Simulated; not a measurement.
# CHN (singlet): one geometry, many settings at scale of all distances = 1.471

What do other methods and options give for CHN (singlet) at this geometry, and how long do they take?

Computed with an electronic-structure code, Gaussian basis. Level: the settings change from run to run.

13 further runs of the same task are left out: 11 that didn't finish, 2 set aside as unsound or not needed.

### 1 The system

The geometry derives from a PBE0/def2-TZVP stationary point (not a proven minimum). All distances are scaled together.

3 atoms, charge 0, spin multiplicity 1.

Atoms are counted from 1 here; the program's logs count them from 0.

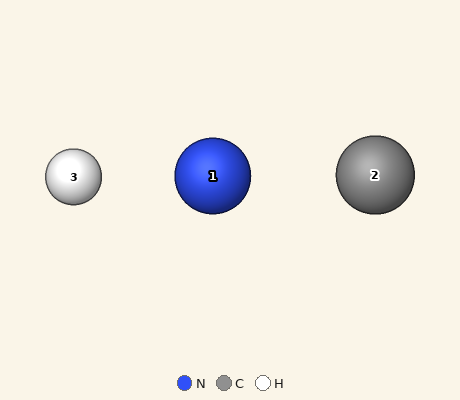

The geometry (nitrogen blue, carbon grey, hydrogen white); atoms are numbered from 1 in the order of the file.

### 2 BCCD(T) on UHF/STO-3G

in.yaml reads:

```yaml
crystal:
  periodic: [false, false, false]
  atoms:
    - {symbol: N, position_ang: [0.000000, 0.000000, 0.081630]}
    - {symbol: C, position_ang: [0.000000, 0.000000, -1.629831]}
    - {symbol: H, position_ang: [0.000000, 0.000000, 1.548201]}
basis:
  gaussian: {orbitals: STO-3G}
magnetization: {spin_polarized: true, initial_magnetization: 0}
correlation: {method: bccd_t, electrons: valence}
accuracy: high
scf: {lower_state_search: full}
```

Command:

```bash
> dft run in.yaml --threads 1 --pin off --events-out ev --progress --plain --max-ram 2393MiB
```

The program printed (excerpt; [...] marks lines left out):

```text
Functional definition: HF
  name "HF"
  cite "Fock, Z. Phys. 61, 126 (1930) doi:10.1007/BF01340294"
  parent pbe
[...]
167 factors; integrals over basis functions are off by at most 3.7e-8 eV
[...]
mean field -2487.69587892 eV, -91.4211373295 hartree, gradient 2.7e-8 eV, S^2 2.105862; 22 other end points of the search recorded, 0 dependent functions left out
determinant -2487.69587892 eV, -91.4211373295 hartree, with singles and doubles -2490.53854389 eV, -91.5256033401 hartree
determinant -2486.17545975 eV, -91.3652629554 hartree, with singles and doubles -2488.16865482 eV, -91.4385115235 hartree
determinant -2485.50123233 eV, -91.3404855549 hartree, with singles and doubles -2490.22579426 eV, -91.5141100033 hartree
determinant -2484.61125182 eV, -91.3077793743 hartree, with singles and doubles -2487.85811758 eV, -91.4270994904 hartree
determinant -2484.28654666 eV, -91.2958466800 hartree, with singles and doubles -2487.46549394 eV, -91.4126708378 hartree
determinant -2487.69587892 eV, -91.4211373295 hartree, with singles and doubles -2490.97803518 eV, -91.5417543473 hartree
determinant -2485.50123233 eV, -91.3404855549 hartree, with singles and doubles -2491.61725063 eV, -91.5652450818 hartree
determinant -2486.17545975 eV, -91.3652629554 hartree, with singles and doubles -2488.39505543 eV, -91.4468315924 hartree
determinant -2484.61125182 eV, -91.3077793743 hartree, with singles and doubles -2488.41405089 eV, -91.4475296627 hartree
determinant -2484.28654666 eV, -91.2958466800 hartree, with singles and doubles -2487.55648068 eV, -91.4160145385 hartree
2 core orbitals not correlated: weight in the atoms' cores, before any rotation towards them, 1.000 or more for the frozen orbitals, at most 0.000 for the correlated occupied ones
reference -2487.69587892 eV, -91.4211373295 hartree; 5, 5 occupied and 4, 4 virtual orbitals, 167 factors
second order -1.07158164 eV of doubles, -0.00000000 eV of singles
cycle   1  -3.76441753 eV  change   -4.8e-1 eV  update   2.2e-1
[...]
cycle  50  -2.97195769 eV  change  -9.0e-10 eV  update  3.0e-10
perturbative correction -0.54475046 eV, -0.0200192102 hartree
WARN: the results are in doubt because among natural orbitals full CI differs from the method by -0.232 eV
Total energy: -2491.21258708 eV, -91.5503739705 hartree
In doubt: among natural orbitals full CI differs from the method by -0.232 eV
```

Wall time 1.6 s (1 thread of Arm Neoverse V1, shared host).

From the report: ⟨S²⟩ of the determinant 2.106 (pure singlet: 0.00); correlation -3.5167 eV; largest double amplitude 0.27. The determinant is far from a pure spin state, so its energy mixes those of several spin states (harmless only where they are near-degenerate, as at dissociation). Mind the lines of doubt at the end of the log.

### 3 MP2 on RHF/6-31G

in.yaml reads:

```yaml
crystal:
  periodic: [false, false, false]
  atoms:
    - {symbol: N, position_ang: [0.000000, 0.000000, 0.081630]}
    - {symbol: C, position_ang: [0.000000, 0.000000, -1.629831]}
    - {symbol: H, position_ang: [0.000000, 0.000000, 1.548201]}
basis:
  gaussian: {orbitals: 6-31G}
magnetization: {spin_polarized: false}
correlation: {method: mp2, electrons: outside_noble_gas}
```

Same command.

The program printed (excerpt; [...] marks lines left out):

```text
Functional definition: HF
  name "HF"
  cite "Fock, Z. Phys. 61, 126 (1930) doi:10.1007/BF01340294"
  parent pbe
[...]
291 factors; integrals over basis functions are off by at most 2.1e-4 eV
[...]
mean field -2516.18688893 eV, -92.4681626354 hartree, gradient 2.8e-6 eV, S^2 0.000000; 8 other end points of the search recorded, 0 dependent functions left out; unrestricted orbitals would lower it
unrestricted determinant -2519.32995959 eV, -92.5836683517 hartree, S^2 1.9058
2 core orbitals not correlated: weight in the atoms' cores, before any rotation towards them, 1.000 or more for the frozen orbitals, at most 0.000 for the correlated occupied ones
reference -2516.18688893 eV, -92.4681626354 hartree; 5, 5 occupied and 13, 13 virtual orbitals, 291 factors
second order -8.15618121 eV of doubles, -0.00000000 eV of singles
Total energy: -2524.34307013 eV, -92.7678967663 hartree
```

It took 0.24 s on 1 thread of Arm Neoverse V1, shared host.

### 4 BCCD on RHF/def2-SVPD

Edit in.yaml of step 3 so:

```diff
@@ -7,4 +7,4 @@
 basis:
-  gaussian: {orbitals: 6-31G}
+  gaussian: {orbitals: def2-SVPD}
 magnetization: {spin_polarized: false}
-correlation: {method: mp2, electrons: outside_noble_gas}
+correlation: {method: bccd, electrons: outside_noble_gas, diis_vectors: 12}
```

Launched as before.

The program printed (excerpt; [...] marks lines left out):

```text
Functional definition: HF
  name "HF"
  cite "Fock, Z. Phys. 61, 126 (1930) doi:10.1007/BF01340294"
  parent pbe
[...]
475 factors; integrals over basis functions are off by at most 1.2e-3 eV
[...]
mean field -2514.67822357 eV, -92.4127202060 hartree, gradient 3.0e-6 eV, S^2 0.000000; 10 other end points of the search recorded, 0 dependent functions left out; unrestricted orbitals would lower it
[...]
determinant -2514.67822357 eV, -92.4127202060 hartree, with singles and doubles -2525.20637655 eV, -92.7996226918 hartree
determinant -2514.67362592 eV, -92.4125512454 hartree, with singles and doubles -2525.16890360 eV, -92.7982455864 hartree
determinant -2510.09354723 eV, -92.2442364583 hartree, with singles and doubles -2517.52529154 eV, -92.5173480241 hartree
determinant -2503.99912966 eV, -92.0202707435 hartree, with singles and doubles -2512.55085823 eV, -92.3345409719 hartree
determinant -2514.67822357 eV, -92.4127202060 hartree, with singles and doubles -2525.18816767 eV, -92.7989535280 hartree
determinant -2514.67362592 eV, -92.4125512454 hartree, with singles and doubles -2525.16307855 eV, -92.7980315196 hartree
[...]
unrestricted determinant -2517.70696556 eV, -92.5240244214 hartree, S^2 1.8738
2 core orbitals not correlated: weight in the atoms' cores, before any rotation towards them, 1.000 or more for the frozen orbitals, at most 0.000 for the correlated occupied ones
reference -2514.67362592 eV, -92.4125512454 hartree; 5, 5 occupied and 41, 41 virtual orbitals, 475 factors
second order -11.41028220 eV of doubles, -0.00000000 eV of singles
cycle   1  -10.08077383 eV  change    4.1e-1 eV  update   1.1e-1
[...]
cycle  11  -10.37220985 eV  change    4.5e-6 eV  update   2.8e-6
WARN: the results are in doubt because among natural orbitals full CI differs from the method by -0.517 eV
Total energy: -2525.04583577 eV, -92.7937229269 hartree
In doubt: among natural orbitals full CI differs from the method by -0.517 eV
```

Run time: 3.5 s. Hardware: 1 thread of Arm Neoverse V1, shared host.

From the report: correlation -10.3722 eV; largest double amplitude 0.17. The program marks this result as in doubt; its last lines say why.

### 5 CASCI(2,2)/6-31G

in.yaml reads:

```yaml
crystal:
  periodic: [false, false, false]
  atoms:
    - {symbol: N, position_ang: [0.000000, 0.000000, 0.081630]}
    - {symbol: C, position_ang: [0.000000, 0.000000, -1.629831]}
    - {symbol: H, position_ang: [0.000000, 0.000000, 1.548201]}
basis:
  gaussian: {orbitals: 6-31G}
hamiltonian: {pseudopotentials: {relativity: none}}
correlation: {active_space: {window: {electrons: 2, orbitals: 2}, fixed_orbitals: true, states: [{multiplicity: 1, weights: [0.5, 1, 0.5]}], root: 0}}
scf: {lower_state_search: off}
output: {forces: true}
```

The command is unchanged.

The program printed (excerpt; [...] marks lines left out):

```text
Functional definition: HF
  name "HF"
  cite "Fock, Z. Phys. 61, 126 (1930) doi:10.1007/BF01340294"
  parent pbe
[...]
453 factors; integrals over basis functions are off by at most 3.8e-8 eV
[...]
mean field -2516.18702256 eV, -92.4681675461 hartree, gradient 2.7e-6 eV, S^2 0.000000; 0 other end points of the search recorded, 0 dependent functions left out
reference -2516.18702256 eV, -92.4681675461 hartree; 7, 7 occupied and 13, 13 virtual orbitals, 453 factors
state -2516.19629592 eV, -92.4685083360 hartree
state -2513.11914351 eV, -92.3554250708 hartree
state -2505.11287884 eV, -92.0612002709 hartree
[...]
Total energy: -2516.19629592 eV, -92.4685083360 hartree
Atom 0 at     0.000000     0.000000     0.081630 Å, force    -0.000000     0.000000    -6.585396 eV/Å
Atom 1 at     0.000000     0.000000    -1.629831 Å, force     0.000000    -0.000000    12.865570 eV/Å
Atom 2 at     0.000000     0.000000     1.548201 Å, force     0.000000    -0.000000    -6.280175 eV/Å
Dipole moment:     0.000000    -0.000000     0.302243 e Å
Checks for a lower state left out: starts, cluster_reference, orbital_swaps, neighbouring_geometries, increment
```

Run time: 0.27 s. Hardware: 1 thread of Arm Neoverse V1, shared host.

From the report: 2 determinants; active occupations (of the averaged states) 1.00, 1.00.

### 6 BCCD(T)/6-31G

in.yaml reads:

```yaml
crystal:
  periodic: [false, false, false]
  atoms:
    - {symbol: N, position_ang: [0.000000, 0.000000, 0.081630]}
    - {symbol: C, position_ang: [0.000000, 0.000000, -1.629831]}
    - {symbol: H, position_ang: [0.000000, 0.000000, 1.548201]}
basis:
  gaussian: {orbitals: 6-31G}
magnetization: {spin_polarized: true, initial_magnetization: 0}
hamiltonian: {xc: {name: r2SCAN}}
correlation: {method: bccd_t, electrons: all}
```

Same command.

The program printed (excerpt; [...] marks lines left out):

```text
Functional definition: r2SCAN
  name "r2SCAN"
  cite "Furness, Kaplan, Ning, Perdew & Sun, J. Phys. Chem. Lett. 11, 8208 (2020) doi:10.1021/acs.jpclett.0c02405"
  cite "Furness, Kaplan, Ning, Perdew & Sun, J. Phys. Chem. Lett. 11, 9248 (2020) doi:10.1021/acs.jpclett.0c03077"
  parent r2scan
[...]
291 factors; integrals over basis functions are off by at most 2.1e-4 eV
[...]
mean field -2532.29577894 eV, -93.0601534244 hartree, gradient 1.5e-6 eV, S^2 0.705035; 4 other end points of the search recorded, 0 dependent functions left out
reference -2517.46124714 eV, -92.5149944360 hartree; 7, 7 occupied and 13, 13 virtual orbitals, 291 factors
second order -6.88755058 eV of doubles, -0.59226854 eV of singles
cycle   1  -5.99429380 eV  change     1.3e0 eV  update   1.7e-1
[...]
cycle  27  -6.76284183 eV  change    4.8e-6 eV  update   1.1e-6
perturbative correction -1.00372388 eV, -0.0368861723 hartree
WARN: the results are in doubt because among natural orbitals full CI differs from the method by -0.161 eV
Total energy: -2525.22781285 eV, -92.8004104615 hartree
In doubt: among natural orbitals full CI differs from the method by -0.161 eV
```

Wall time 4.9 s (1 thread of Arm Neoverse V1, shared host).

From the report: ⟨S²⟩ of the determinant 0.705 (pure singlet: 0.00); correlation -7.7666 eV; largest double amplitude 0.20. The determinant is far from a pure spin state, so its energy mixes those of several spin states (harmless only where they are near-degenerate, as at dissociation). The program marks this result as in doubt; its last lines say why.

### 7 All runs side by side

Where basis and cores are those of an earlier FCI/6-31G run (-2525.2587 eV), and the state is the same kind, the miss against it is given. † marks a result that the program doubts.

| level | correlated | functions | energy (eV) | from FCI (meV) | time |
| --- | --- | --- | --- | --- | --- |
| BCCD(T) on UHF/STO-3G † | valence | 11 | -2491.2126 |  | 1.6 s |
| MP2 on RHF/6-31G | outside noble gas | 20 | -2524.3431 | 915.6 | 0.24 s |
| BCCD on RHF/def2-SVPD † | outside noble gas | 48 | -2525.0458 |  | 3.5 s |
| CASCI(2,2)/6-31G (lowest root of an average) |  | 20 | -2516.1963 |  | 0.27 s |
| BCCD(T)/6-31G (on r2SCAN orbitals) † | all | 20 | -2525.2278 |  | 4.9 s |

### 8 Outcome

| quantity | value |
| --- | --- |
| runs | 5 |
| quickest | MP2 on RHF/6-31G, 0.24 s |
| slowest | BCCD(T)/6-31G (on r2SCAN orbitals) †, 4.9 s |

Total energies in different bases, with other cores or another treatment of relativity can't be set against each other. BCCD(T)/6-31G (on r2SCAN orbitals) † took 20 times as long as MP2 on RHF/6-31G; the jobs differ in more than the method.
